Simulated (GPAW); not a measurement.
# Energy-loss spectra of TiSe2 at finite momentum

What would EELS show for TiSe2 at finite q? The cell comes from an older database entry, whose edges can differ from later determinations, mostly by under a per cent.

Calculated with GPAW 26.7.0; DFT, PBE, plane-wave PAW (GPAW data sets), scalar-relativistic, RPA, finite momentum transfer.

**1. Starting point**

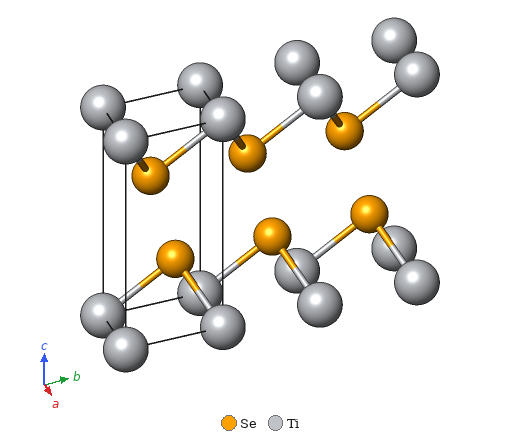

Start, viewed slightly off an axis; selenium orange, titanium light grey. 1×3×1 cells are drawn. Bonds to atoms that aren't drawn are left out. Some periodic images of atoms are drawn too.

As a file:

```cif
data_structure
_symmetry_space_group_name_H-M 'P 1'
_symmetry_Int_Tables_number 1
_cell_length_a 3.5360
_cell_length_b 3.5360
_cell_length_c 6.0040
_cell_angle_alpha 90.000
_cell_angle_beta 90.000
_cell_angle_gamma 120.000
_cell_volume 65.01
loop_
_atom_site_label
_atom_site_type_symbol
_atom_site_fract_x
_atom_site_fract_y
_atom_site_fract_z
_atom_site_occupancy
Se1 Se 0.66667 0.33333 0.74480 1
Se2 Se 0.33333 0.66667 0.25520 1
Ti3 Ti 0.00000 0.00000 0.00000 1
```

**2. Ground state**

First the ground state: is it a metal or has it a gap?

This step: DFT, PBE, plane-wave PAW (GPAW data sets), scalar-relativistic, ground state (GPAW 26.7.0).

Input file gs.py:

```python
from ase import Atoms
from ase.dft.bandgap import bandgap
from gpaw import GPAW, PW, FermiDirac

atoms = Atoms(['Se', 'Se', 'Ti'],
              cell=[[3.536000000010, 0.000000000000, 0.000000000000],
                    [-1.768000000005, 3.062265827791, 0.000000000000],
                    [0.000000000000, 0.000000000000, 6.004000000000]],
              scaled_positions=[[0.666666666667, 0.333333333333, 0.744800000000],
                                [0.333333333333, 0.666666666667, 0.255200000000],
                                [0.000000000000, 0.000000000000, 0.000000000000]],
              pbc=[True, True, True])
atoms.calc = GPAW(mode=PW(500), xc='PBE', kpts={'size': (7, 7, 4), 'gamma': True},
                  occupations=FermiDirac(0.05), maxiter=150, txt='gs.txt')
print('energy (eV)', atoms.get_potential_energy())
print('Fermi level (eV)', atoms.calc.get_fermi_level())
print('valence electrons', atoms.calc.get_number_of_electrons())
print('gap (eV)', bandgap(atoms.calc, output=None)[0])
print('direct gap (eV)', bandgap(atoms.calc, direct=True, output=None)[0])
atoms.calc.write('gs.gpw')
```

Launch:

```
$ OMP_NUM_THREADS=1 python gs.py
```

Numbers of over 12 decimals in the logs are rounded to 6 here.

Output:

```text
__  _  _
 | _ |_)|_||  |
 |__||  | ||/\| - 26.7.0

Versions:
  Python: 3.12.14
  ASE:    3.29.0
  Numpy:  2.5.5
  Scipy:  1.18.1
  Libxc:  7.0.0

Input parameters:
  mode=PW(ecut=500.0),
  kpts=MonkhorstPack(size=(7, 7, 4), gamma=True),
  maxiter=150,
  occupations=Occupations(name='fermi-dirac', width=0.05, fixmagmom=False),
  xc=XC(name='PBE')

Diagonalizing LCAO Hamiltonian
Converting LCAO to pw mode

            Se
[...]
| band index |      eig [eV] | occ [0-2] |
|          0 |       -51.243 |     2.000 |
|          1 |       -27.477 |     2.000 |
|          2 |       -27.468 |     2.000 |
[...]
|         16 |         9.667 |     0.000 |
|        ... |               |           |
|         18 |        12.189 |     0.000 |

No gap
No difference between direct/indirect transitions

--- standard output ---
energy (eV) -16.963292
Fermi level (eV) 6.361694
valence electrons 24.0
gap (eV) 0.0
direct gap (eV) 0.0
[key lines of the parts left out:]
Converged in 10 steps
Free energy:     -16.967792
dipole moment: (-5.637739, -9.764850, -19.145354)  # |e|*Ang
```

Elapsed: 11 s, on 1 thread of Arm Neoverse V2, shared host; peak memory 0.16 GiB.

Read-outs, printed or worked out from the files:

| Property | Result |
| --- | --- |
| energy | -16.96 eV |
| Fermi energy | 6.362 eV |
| electrons | 24 |

There are states at the Fermi level within the smearing, so the occupations stay smeared.

**3. Bands for the response**

At the fixed density, many empty bands are solved on the mesh of the response, since the spectrum sums over them.

This step: DFT, PBE, plane-wave PAW (GPAW data sets), scalar-relativistic, bands at fixed density (GPAW 26.7.0).

Input file nscf.py:

```python
from ase.dft.bandgap import bandgap
from gpaw import GPAW, FermiDirac

calc = GPAW('gs.gpw').fixed_density(kpts={'size': (10, 10, 5), 'gamma': True}, nbands=50, convergence={'bands': 44},
                                    occupations=FermiDirac(0.05), txt='nscf.txt')
print('gap (eV)', bandgap(calc, output=None)[0])
print('direct gap (eV)', bandgap(calc, direct=True, output=None)[0])
print('top band over the Fermi level (eV)', min(calc.get_eigenvalues(kpt=k)[43] for k in range(len(calc.get_ibz_k_points()))) - calc.get_fermi_level())
calc.write('full.gpw', mode='all')
```

Launch:

```
$ OMP_NUM_THREADS=1 python nscf.py
```

Output:

```text
Diagonalizing LCAO Hamiltonian
Converting LCAO to pw mode
convergence criteria:
- Maximum integral of absolute [eigenst]ate change: 4e-08 eV^2 / valence electron
maximum number of iterations: 150

SCF iterations
|iter     |      energy | eigst |  dens |
|iter:   1||             | +3.48 |       |
|iter:   2||             | +2.13 |       |
|iter:   3||             | +1.17 |       |
[...]
|iter:  11||             | -6.33 |       |
|iter:  12||             | -7.13 |       |
|iter:  13||             | -7.70c|       |
SCF steps: 13
  __  _  _
 | _ |_)|_||  |
 |__||  | ||/\| - 26.7.0

Versions:
  Python: 3.12.14
  ASE:    3.29.0
  Numpy:  2.5.5
  Scipy:  1.18.1
  Libxc:  7.0.0

Input parameters:
  mode=PW(ecut=500.0),
  convergence={'bands': 44},
  gpts=array([20, 20, 32]),
  kpts=MonkhorstPack(size=(10, 10, 5), gamma=True),
  maxiter=150,
  nbands=50,
  occupations=Occupations(name='fermi-dirac', width=0.05, fixmagmom=False),
  parallel={},
  xc=XC(name='PBE')

--- standard output ---
gap (eV) 0.0
direct gap (eV) 0.0
top band over the Fermi level (eV) 26.139719
```

Elapsed: 72 s, on 1 thread; peak memory 0.25 GiB.

**4. Loss at finite momentum**

The inverse dielectric function at finite momentum is what electrons and inelastic X-rays measure.

This step: DFT, PBE, plane-wave PAW (GPAW data sets), scalar-relativistic, RPA, finite momentum transfer (GPAW 26.7.0).

Input file eels.py:

```python
import numpy as np
from gpaw.response.df import DielectricFunction

df = DielectricFunction('full.gpw', frequencies={'type': 'nonlinear', 'domega0': 0.03, 'omega2': 8},
                        ecut=60,
                        eta=0.2,
                        nbands=44,
                        txt='df.txt')
for i, q_c in enumerate([[0.1000000000, 0.0000000000, 0.0000000000], [0.2000000000, 0.0000000000, 0.0000000000], [0.5000000000, 0.0000000000, 0.0000000000]]):
    df.get_eels_spectrum(xc='RPA', q_c=np.array(q_c), filename=f'eels_{i}.csv')
```

Launch:

```
$ OMP_NUM_THREADS=1 python eels.py
```

Output:

```text
Using integrator: PointIntegrator
NonLinearFrequencyDescriptor(from 0.000 to 89.005 eV, 530 points)
Nonperiodic BCs:  [False False False]
Using integrator: PointIntegrator
NonLinearFrequencyDescriptor(from 0.000 to 89.005 eV, 530 points)
Nonperiodic BCs:  [False False False]
Using integrator: PointIntegrator

Calculating chi0 body with:
    Ground state adapter containing:
    Number of spins: 1
    Number of kpoints: 500
    Number of irreducible kpoints: 58
    Number of completely occupied states: 9
    Number of partially occupied states: 15

    Linear response parametrization:
    q_c: [0.1, 0.0, 0.0]
    Number of frequency points: 530
    Planewave cutoff: 60.0
    Number of bands: 44
    Number of planewaves: 68
    Broadening (eta): 0.2

Integrating chi0 body.

Symmetries of q_c:
    Direct symmetries (Uq -> q): 2
    Indirect symmetries (TUq -> q): 0
In total 2 allowed symmetries.

275 groups of equivalent kpoints. 45.000000% reduction.

Integral kind: spectral function
```

Elapsed: 57 s, on 1 thread; peak memory 0.34 GiB.

Numbers from this step:

| Quantity | Value |
| --- | --- |
| centre of weight of the strongest loss peak in the window | 20.57 eV |

The momentum lies along (0.87, 0.50, 0.00); shown as far as the bands summed reach, 26 eV; sum at mesh points, not converged in k. Loss function −Im 1/ε(q,E) against energy loss; read off at these points:

| energy loss (eV) | q = 0.21 Å⁻¹ | q = 0.41 Å⁻¹ | q = 1.03 Å⁻¹ |
| --- | --- | --- | --- |
| 0.0 | 0 | 0 | 0 |
| 2.0 | 0.0613 | 0.0416 | 0.0220 |
| 4.0 | 0.101 | 0.102 | 0.0845 |
| 6.0 | 0.214 | 0.206 | 0.158 |
| 6.9 | 0.428 | 0.359 | 0.210 |
| 8.0 | 0.245 | 0.288 | 0.321 |
| 10.0 | 0.300 | 0.241 | 0.211 |
| 12.0 | 0.436 | 0.387 | 0.278 |
| 14.0 | 0.603 | 0.557 | 0.372 |
| 16.0 | 0.987 | 0.874 | 0.605 |
| 18.0 | 1.46 | 1.29 | 0.720 |
| 20.0 | 2.29 | 2.05 | 0.882 |
| 20.3 | 2.24 | 2.07 | 0.998 |
| 22.0 | 1.86 | 1.84 | 1.28 |
| 24.0 | 1.25 | 1.34 | 1.35 |
| 24.5 | 1.01 | 1.13 | 1.50 |
| 26.0 | 0.659 | 0.755 | 1.34 |

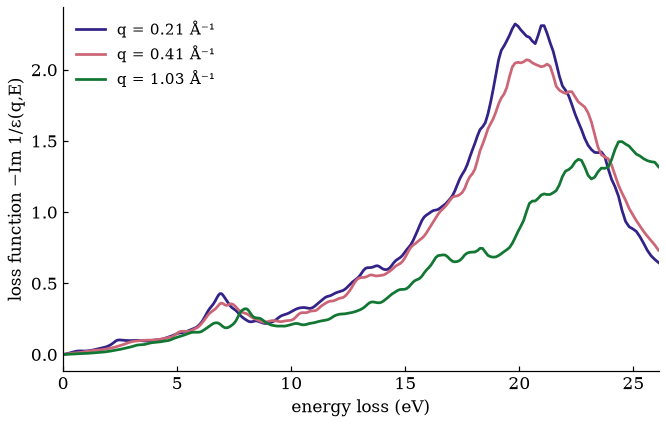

Loss function −Im 1/ε(q,E) against energy loss.

The loss function −Im 1/ε(q,E) (q = 0.21 Å⁻¹) has its highest peak at 19.8 eV.

**5. Summary of results**

| Quantity | Value |
| --- | --- |
| centre of weight of the strongest loss peak in the window (loss at finite momentum, q = 0.20 per Å) | 20.6 eV |

What this shows: At q = 0.21 Å⁻¹ the loss function has distinct maxima near 6.9 eV, 19.8 eV and 21.0 eV. Heights and fine structure depend on the k-mesh and the broadening typed. The window ends at 26 eV, and stronger loss can lie above it. 

[Machine, clock and banner lines and Python warnings are left out of the logs.]

[Logs are printed without paths, hosts, clocks, repeated set-up lines and the standing remarks that a program may print on its own settings, such as how far it seeks lower states.]

[Hosts, paths, dates, database ids (printed as entryN), source tags and the programs' standing remarks are cut or masked in the printed files.]
